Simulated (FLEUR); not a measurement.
## MnH2O2: moments or none

Aim: find out whether MnH2O2 carries moments when they start parallel, and what they gain.

Method: PBE; all-electron FLAPW, Dirac cores, scalar-relativistic bands, in FLEUR MaX-R8.1.

## (1) The starting structure

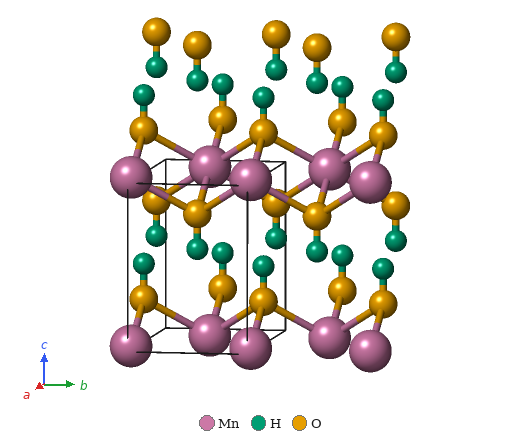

The cell as given, slightly off an axis (manganese pink, hydrogen teal, oxygen orange). 1×2×2 cells are drawn. This picture shows the conventional cell, with its axes. Some periodic images of atoms are drawn too.

Structure file:

```cif
data_structure
_symmetry_space_group_name_H-M 'P 1'
_symmetry_Int_Tables_number 1
_cell_length_a 3.3153
_cell_length_b 3.3153
_cell_length_c 4.6265
_cell_angle_alpha 90.093
_cell_angle_beta 90.093
_cell_angle_gamma 60.038
_cell_volume 44.05
loop_
_atom_site_label
_atom_site_type_symbol
_atom_site_fract_x
_atom_site_fract_y
_atom_site_fract_z
_atom_site_occupancy
Mn1 Mn 0.91290 0.91290 0.02226 1
H2 H 0.57869 0.57869 0.46290 1
H3 H 0.24434 0.24434 0.58113 1
O4 O 0.57926 0.57926 0.25387 1
O5 O 0.24541 0.24541 0.79023 1
```

The cell comes from a database of computed structures and need not be the stable phase.

## (2) Order 1, typed as ferro +

The parallel start is the test of whether parallel moments hold.

inpgen writes inp.xml from crystal.txt; cutoffs, mixing, functional, smearing and local orbitals are then set in the file. The k list default-1 (kpts.xml, not shown) is a Γ-centred 8×8×8 mesh; where the ranks do not divide the number of points, some are split in two of half the weight.

File inp.xml:

```
<?xml version="1.0" encoding="UTF-8" standalone="no"?>
<fleurInput fleurInputVersion="0.39">
   <comment>
      MnH2O2
   </comment>
   <calculationSetup>
      <cutoffs Kmax="4.4" Gmax="13.2" GmaxXC="13.2" numbands="0"/>
      <scfLoop itmax="90" minDistance="0.00002" maxIterBroyd="15" imix="Anderson" alpha="0.05" precondParam="0.0" spinf="2.0" sdNocoIR="T"/>
      <coreElectrons ctail="T" frcor="F" kcrel="0" coretail_lmax="0"/>
      <xcFunctional name="pbe" relativisticCorrections="F"/>
      <magnetism jspins="2"/>
      <soc l_soc="F" theta="0.0" phi="0.0" spav="F"/>
      <expertModes spex="0" secvar="F"/>
      <geometryOptimization l_f="F" forcealpha="1.0" forcemix="BFGS" epsdisp="0.00001" epsforce="0.00001"/>
      <ldaU l_linMix="F" mixParam="0.05" spinf="1.0"/>
   </calculationSetup>
   <cell>
      <bzIntegration valenceElectrons="29.0" mode="hist" fermiSmearingEnergy="0.00293995">
         <kPointListSelection listName="default-1"/>
         <xi:include xmlns:xi="http://www.w3.org/2001/XInclude" href="kpts.xml"> </xi:include>
      </bzIntegration>
      <xi:include xmlns:xi="http://www.w3.org/2001/XInclude" href="sym.xml"> </xi:include>
      <bulkLattice scale="1.0">
         <bravaisMatrix>
            <row-1>    5.4245655187275954    -3.1342744821666297     0.0000000000000000</row-1>
            <row-2>    5.4245655187275954     3.1342744821666297     0.0000000000000000</row-2>
            <row-3>   -0.0163793689926504     0.0000000000000000     8.7427956648816458</row-3>
         </bravaisMatrix>
      </bulkLattice>
   </cell>
   <atomSpecies>
      <species name="Manganese 4.501" element="Mn" atomicNumber="25">
         <mtSphere radius="2.8" gridPoints="925" logIncrement="0.013"/>
         <atomicCutoffs lmax="10" lnonsphr="8"/>
         <electronConfig flipSpins="F">
            <coreConfig>(1s1/2) (2s1/2) (2p1/2) (2p3/2)</coreConfig>
            <valenceConfig>(3s1/2) (3p1/2) (3p3/2) (4s1/2) (3d3/2) (3d5/2)</valenceConfig>
            <stateOccupation state="(3d3/2)" spinUp="1.7505" spinDown="0.2495"/>
            <stateOccupation state="(3d5/2)" spinUp="3.0" spinDown="0.0"/>
         </electronConfig>
         <energyParameters s="4" p="4" d="3" f="4"/>
         <lo type="SCLO" l="0" n="3" eDeriv="0"/>
         <lo type="SCLO" l="1" n="3" eDeriv="0"/>
      </species>
      <species name="Hydrogen (H)" element="H" atomicNumber="1">
         <mtSphere radius="0.77" gridPoints="255" logIncrement="0.031"/>
         <atomicCutoffs lmax="6" lnonsphr="4"/>
         <electronConfig flipSpins="F">
            <coreConfig></coreConfig>
            <valenceConfig>(1s1/2)</valenceConfig>
            <stateOccupation state="(1s1/2)" spinUp="0.500000" spinDown="0.500000"/>
         </electronConfig>
         <energyParameters s="1" p="2" d="3" f="4"/>
      </species>
      <species name="Oxygen (O)" element="O" atomicNumber="8">
         <mtSphere radius="1.01" gridPoints="335" logIncrement="0.03"/>
         <atomicCutoffs lmax="6" lnonsphr="4"/>
         <electronConfig flipSpins="F">
            <coreConfig>(1s1/2)</coreConfig>
            <valenceConfig>(2s1/2) (2p1/2) (2p3/2)</valenceConfig>
            <stateOccupation state="(2p1/2)" spinUp="0.666667" spinDown="0.666667"/>
            <stateOccupation state="(2p3/2)" spinUp="1.333333" spinDown="1.333333"/>
         </electronConfig>
         <energyParameters s="2" p="2" d="3" f="4"/>
      </species>
   </atomSpecies>
   <atomGroups>
      <atomGroup species="Manganese 4.501">
         <relPos label="                   1">-.0871021800 -.0871021800 .0222572600</relPos>
         <force calculate="T" relaxXYZ="TTT"/>
      </atomGroup>
      <atomGroup species="Hydrogen (H)">
         <relPos label="                   2">-.4213143300 -.4213143300 .4629003400</relPos>
         <force calculate="T" relaxXYZ="TTT"/>
      </atomGroup>
      <atomGroup species="Hydrogen (H)">
         <relPos label="                   3">.2443374900 .2443374900 -.4188674600</relPos>
         <force calculate="T" relaxXYZ="TTT"/>
      </atomGroup>
      <atomGroup species="Oxygen (O)">
         <relPos label="                   4">-.4207412700 -.4207412700 .2538718900</relPos>
         <force calculate="T" relaxXYZ="TTT"/>
      </atomGroup>
      <atomGroup species="Oxygen (O)">
         <relPos label="                   5">.2454061000 .2454061000 -.2097660300</relPos>
         <force calculate="T" relaxXYZ="TTT"/>
      </atomGroup>
   </atomGroups>
   <output dos="F" band="F" slice="F">
      <bandDOS minEnergy="-.5*Htr" maxEnergy="0.5*Htr" sigma="0.015" storeEVData="T"/>
      <plotting iplot="0" polar="F">
         <plot TwoD="T" vec1="  1.0  0.0  0.0" vec2="  0.0  1.0  0.0" vec3="  0.0  0.0  1.0" zero="  0.0  0.0  0.0" file="plot"/>
      </plotting>
      <moessbauerParams electricFieldGradient="F" isomerShift="F" coreHyperfine="F" valenceHyperfine="F"/>
   </output>
</fleurInput>
```

File crystal.txt:

```
MnH2O2
&input film=F cartesian=F /
2.87055645160  -1.65858662870  0.00000000000
2.87055645160  1.65858662870  0.00000000000
-0.00866758880  0.00000000000  4.62648822550
1.8897261246
1.0 1.0 1.0

5
25 0.91289782000  0.91289782000  0.02225726000 : 4.501
1 0.57868567000  0.57868567000  0.46290034000
1 0.24433749000  0.24433749000  0.58113254000
8 0.57925873000  0.57925873000  0.25387189000
8 0.24540610000  0.24540610000  0.79023397000

&kpt div1=8 div2=8 div3=8 gamma=T /
```

The run is started by

```bash
> OMP_NUM_THREADS=1 inpgen -f crystal.txt > inpgen.log  # inp.xml is then edited as shown
> OMP_NUM_THREADS=1 mpirun -n 4 fleur_MPI > fleur.log
```

The program printed:

```text
Welcome to FLEUR        (www.flapw.de)
      MaX-Release 8.1          (www.max-centre.eu)

 ========== k-point set info ==========
 Selected k-point list: default-1
 k-point list type: mesh
 0 x 0 x 0
 Number of k points: 152

 ------------Calculation Setup---------------------------
 Number of MPI-tasks      :            4
 Number of PE/node        :            4
 Number of OMP-threads    :            1
 k-points in parallel     :            4
 pe's per k-point         :            1
 No of k-point loops      :           38
 Eigenvalue solver        :       lapack
 Number of basis functions:          474
 Approximate size of matrices (H+S) per k-point:         0.007 GB
 --------------------------------------------------------
Nuclear radius smaller than smallest radial mesh point for atom type 2 -- skipping its core isomer shift
Nuclear radius smaller than smallest radial mesh point for atom type 3 -- skipping its core isomer shift
 Iteration:     1   Distance:      22.66534240 me/bohr^3
Nuclear radius smaller than smallest radial mesh point for atom type 2 -- skipping its core isomer shift
Nuclear radius smaller than smallest radial mesh point for atom type 3 -- skipping its core isomer shift
 Iteration:     2   Distance:      21.03861977 me/bohr^3
Nuclear radius smaller than smallest radial mesh point for atom type 2 -- skipping its core isomer shift
Nuclear radius smaller than smallest radial mesh point for atom type 3 -- skipping its core isomer shift
 Iteration:     3   Distance:      13.26354807 me/bohr^3
Nuclear radius smaller than smallest radial mesh point for atom type 2 -- skipping its core isomer shift
Nuclear radius smaller than smallest radial mesh point for atom type 3 -- skipping its core isomer shift
 Iteration:     4   Distance:       7.72559831 me/bohr^3
Nuclear radius smaller than smallest radial mesh point for atom type 2 -- skipping its core isomer shift
Nuclear radius smaller than smallest radial mesh point for atom type 3 -- skipping its core isomer shift
 Iteration:     5   Distance:       3.07430979 me/bohr^3
Nuclear radius smaller than smallest radial mesh point for atom type 2 -- skipping its core isomer shift
Nuclear radius smaller than smallest radial mesh point for atom type 3 -- skipping its core isomer shift
 Iteration:     6   Distance:       1.01901492 me/bohr^3
Nuclear radius smaller than smallest radial mesh point for atom type 2 -- skipping its core isomer shift
Nuclear radius smaller than smallest radial mesh point for atom type 3 -- skipping its core isomer shift
 Iteration:     7   Distance:       0.67280026 me/bohr^3
Nuclear radius smaller than smallest radial mesh point for atom type 2 -- skipping its core isomer shift
Nuclear radius smaller than smallest radial mesh point for atom type 3 -- skipping its core isomer shift
 Iteration:     8   Distance:       0.13109155 me/bohr^3
Nuclear radius smaller than smallest radial mesh point for atom type 2 -- skipping its core isomer shift
Nuclear radius smaller than smallest radial mesh point for atom type 3 -- skipping its core isomer shift
 Iteration:     9   Distance:       0.07024662 me/bohr^3
Nuclear radius smaller than smallest radial mesh point for atom type 2 -- skipping its core isomer shift
Nuclear radius smaller than smallest radial mesh point for atom type 3 -- skipping its core isomer shift
 Iteration:    10   Distance:       0.02824977 me/bohr^3
Nuclear radius smaller than smallest radial mesh point for atom type 2 -- skipping its core isomer shift
Nuclear radius smaller than smallest radial mesh point for atom type 3 -- skipping its core isomer shift
 Iteration:    11   Distance:       0.01290721 me/bohr^3
Nuclear radius smaller than smallest radial mesh point for atom type 2 -- skipping its core isomer shift
Nuclear radius smaller than smallest radial mesh point for atom type 3 -- skipping its core isomer shift
 Iteration:    12   Distance:       0.00545392 me/bohr^3
Nuclear radius smaller than smallest radial mesh point for atom type 2 -- skipping its core isomer shift
Nuclear radius smaller than smallest radial mesh point for atom type 3 -- skipping its core isomer shift
 Iteration:    13   Distance:       0.00409077 me/bohr^3
Nuclear radius smaller than smallest radial mesh point for atom type 2 -- skipping its core isomer shift
Nuclear radius smaller than smallest radial mesh point for atom type 3 -- skipping its core isomer shift
 Iteration:    14   Distance:       0.00282518 me/bohr^3
Nuclear radius smaller than smallest radial mesh point for atom type 2 -- skipping its core isomer shift
Nuclear radius smaller than smallest radial mesh point for atom type 3 -- skipping its core isomer shift
 Iteration:    15   Distance:       0.00078487 me/bohr^3
Nuclear radius smaller than smallest radial mesh point for atom type 2 -- skipping its core isomer shift
Nuclear radius smaller than smallest radial mesh point for atom type 3 -- skipping its core isomer shift
 Iteration:    16   Distance:       0.00070296 me/bohr^3
Nuclear radius smaller than smallest radial mesh point for atom type 2 -- skipping its core isomer shift
Nuclear radius smaller than smallest radial mesh point for atom type 3 -- skipping its core isomer shift
 Iteration:    17   Distance:       0.00043233 me/bohr^3
Nuclear radius smaller than smallest radial mesh point for atom type 2 -- skipping its core isomer shift
Nuclear radius smaller than smallest radial mesh point for atom type 3 -- skipping its core isomer shift
 Iteration:    18   Distance:       0.00013538 me/bohr^3
Nuclear radius smaller than smallest radial mesh point for atom type 2 -- skipping its core isomer shift
Nuclear radius smaller than smallest radial mesh point for atom type 3 -- skipping its core isomer shift
 Iteration:    19   Distance:       0.00004966 me/bohr^3
Nuclear radius smaller than smallest radial mesh point for atom type 2 -- skipping its core isomer shift
Nuclear radius smaller than smallest radial mesh point for atom type 3 -- skipping its core isomer shift
 Iteration:    20   Distance:       0.00002345 me/bohr^3
Nuclear radius smaller than smallest radial mesh point for atom type 2 -- skipping its core isomer shift
Nuclear radius smaller than smallest radial mesh point for atom type 3 -- skipping its core isomer shift
 Iteration:    21   Distance:       0.00001493 me/bohr^3

 ********************************************************************
 Run finished successfully
 Stop message:
   all done
 ********************************************************************

--- out.xml (last complete iteration) ---
<iteration numberForCurrentRun="   21" overallNumber="   21">
         [... left out ...]
         <bandgap value="0.3352560494" units="eV"/>
         <sumValenceSingleParticleEnergies value="26.3748543054" units="Htr"/>
         <FermiEnergy value="1.6902354943" units="Htr"/>
         <valenceDensity>
            <mtCharges spin="1">
               <mtCharge atomType="1" total="9.6783234" s="1.2176306" p="3.3038954" d="5.0055784" f="0.0918946"/>
               <mtCharge atomType="2" total="0.1660964" s="0.1513147" p="0.0126174" d="0.0018666" f="0.0002657"/>
               <mtCharge atomType="3" total="0.1659695" s="0.1512146" p="0.0125949" d="0.0018628" f="0.0002653"/>
               <mtCharge atomType="4" total="1.3795966" s="0.4410749" p="0.9370449" d="0.0012893" f="0.0001652"/>
               <mtCharge atomType="5" total="1.3795134" s="0.4411061" p="0.9369338" d="0.0012863" f="0.0001650"/>
            </mtCharges>
            <mtCharges spin="2">
               <mtCharge atomType="1" total="5.0143283" s="1.1780621" p="3.2701319" d="0.4201714" f="0.0892116"/>
               <mtCharge atomType="2" total="0.1620376" s="0.1478109" p="0.0121413" d="0.0018017" f="0.0002538"/>
               <mtCharge atomType="3" total="0.1619587" s="0.1477588" p="0.0121186" d="0.0017980" f="0.0002534"/>
               <mtCharge atomType="4" total="1.3207116" s="0.4282403" p="0.8914146" d="0.0008942" f="0.0001424"/>
               <mtCharge atomType="5" total="1.3204203" s="0.4282500" p="0.8911147" d="0.0008932" f="0.0001423"/>
            </mtCharges>
            <spinDependentCharge spin="1" total="17.0000000" interstitial="4.2305008" mtSpheres="12.7694992"/>
            <spinDependentCharge spin="2" total="12.0000000" interstitial="4.0205435" mtSpheres="7.9794565"/>
            <totalCharge value="29.0000000000"/>
         </valenceDensity>
         [... left out ...]
         <allElectronCharges>
            <spinDependentCharge spin="1" total="24.0000000" interstitial="4.2306305" mtSpheres="19.7693695"/>
            <spinDependentCharge spin="2" total="19.0000000" interstitial="4.0206730" mtSpheres="14.9793270"/>
            <totalCharge value="42.9999999977"/>
         </allElectronCharges>
         <magneticMomentsInMTSpheres units="muBohr">
            <globalMagMoment atomType="1" vec="0.00000   0.00000   4.66400"/>
            <localMagMoment atomType="1" vec="0.00000   0.00000   4.66400"/>
            <globalMagMoment atomType="2" vec="0.00000   0.00000   0.00406"/>
            <localMagMoment atomType="2" vec="0.00000   0.00000   0.00406"/>
            <globalMagMoment atomType="3" vec="0.00000   0.00000   0.00401"/>
            <localMagMoment atomType="3" vec="0.00000   0.00000   0.00401"/>
            <globalMagMoment atomType="4" vec="0.00000   0.00000   0.05888"/>
            <localMagMoment atomType="4" vec="0.00000   0.00000   0.05888"/>
            <globalMagMoment atomType="5" vec="0.00000   0.00000   0.05909"/>
            <localMagMoment atomType="5" vec="0.00000   0.00000   0.05909"/>
         </magneticMomentsInMTSpheres>
         <moessbauerParams unitsHFF="kG" unitsIS="e/bohr^3" unitsEFG="Htr/bohr^2">
         </moessbauerParams>
         <totalEnergy value="    -1310.0605154914" units="Htr">
            <sumOfEigenvalues value="     -688.6759267656">
               <coreElectrons value="-715.0507810710"/>
               <valenceElectrons value="26.3748543054"/>
            </sumOfEigenvalues>
            <densityCoulombPotentialIntegral value="-1921.1685355497"/>
            <densityEffectivePotentialIntegral value="-2011.9735095078"/>
            <chargeDenXCDenIntegral value="-70.1368225092"/>
            <FockExchangeEnergyValence value="0.0000000000"/>
            <FockExchangeEnergyCore value="0.0000000000"/>
            <atomTypeDependentContributions atomType="1">
               <electronNucleiInteractionDifferentMTs value="1385.0198822870"/>
               <MadelungTerm value="-22.6910385035"/>
            </atomTypeDependentContributions>
            <atomTypeDependentContributions atomType="2">
               <electronNucleiInteractionDifferentMTs value="0.3533468810"/>
               <MadelungTerm value="-1.0452029817"/>
            </atomTypeDependentContributions>
            <atomTypeDependentContributions atomType="3">
               <electronNucleiInteractionDifferentMTs value="0.3531347557"/>
               <MadelungTerm value="-1.0454582868"/>
            </atomTypeDependentContributions>
            <atomTypeDependentContributions atomType="4">
               <electronNucleiInteractionDifferentMTs value="79.6967509596"/>
               <MadelungTerm value="-16.3678128044"/>
            </atomTypeDependentContributions>
            <atomTypeDependentContributions atomType="5">
               <electronNucleiInteractionDifferentMTs value="79.6944575024"/>
               <MadelungTerm value="-16.3699229875"/>
            </atomTypeDependentContributions>
            <tkbTimesEntropy value="0.0000302902"/>
            <freeEnergy value="-1310.0605457815"/>
            <extrapolationTo0K value="-1310.0605306365"/>
         </totalEnergy>
         <densityConvergence units="me/bohr^3">
            <chargeDensity spin="1" distance="0.0000115767"/>
            <chargeDensity spin="2" distance="0.0000077766"/>
            <overallChargeDensity distance="0.0000149322"/>
            <spinDensity distance="0.0000128849"/>
         </densityConvergence>
      </iteration>
```

The job ended after 3.7 min (4 MPI ranks of Arm Neoverse V2, shared host; peak memory 0.6 GiB).

Spin moment in the muffin-tin sphere by atom:

```
atom  spin moment in the muffin-tin sphere (μB)
 Mn1                                       4.66
  H2                                       0.00
  H3                                       0.00
  O4                                       0.06
  O5                                       0.06
```

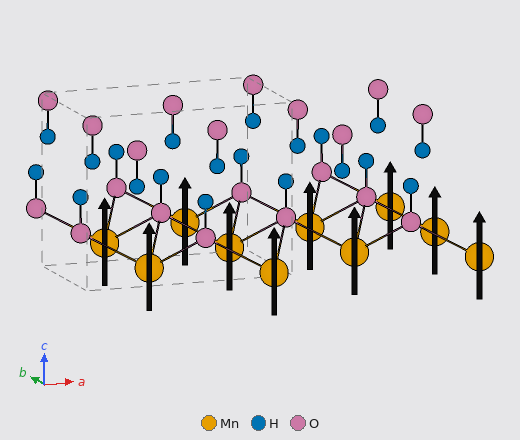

Spin moment in the muffin-tin sphere as arrows, the longest 4.66 μB. Up and down stand for the sign. Arrows give size and sign along the axis of quantisation, drawn up and down the page. 2×2×1 conventional cells are drawn. Some periodic images of atoms are drawn too.

Read from the output:

```yaml
free_energy: -35648.5635 eV
program_s_band_gap_on_this_mesh_in_a_metal_only_a_level_spacing: 0.3353 eV
magnetization: 5 μB
final_state: ferromagnetic
```

After 21 cycles the largest moment stands at 4.66 μB.

[end of part 1 of 2]

[Logs and program files are shortened in this print: banners, set-up blocks, solver, clock and traceback lines can be left out without a mark of their own.]

[Logs are printed without paths, hosts, clocks, repeated set-up lines and the standing remarks that a program may print on its own settings, such as how far it seeks lower states.]

[Hosts, paths, dates, database ids (printed as entryN), source tags and the programs' standing remarks are cut or masked in the printed files.]

[Where a cell is said to come from a database of computed structures, the database is the Materials Project.]
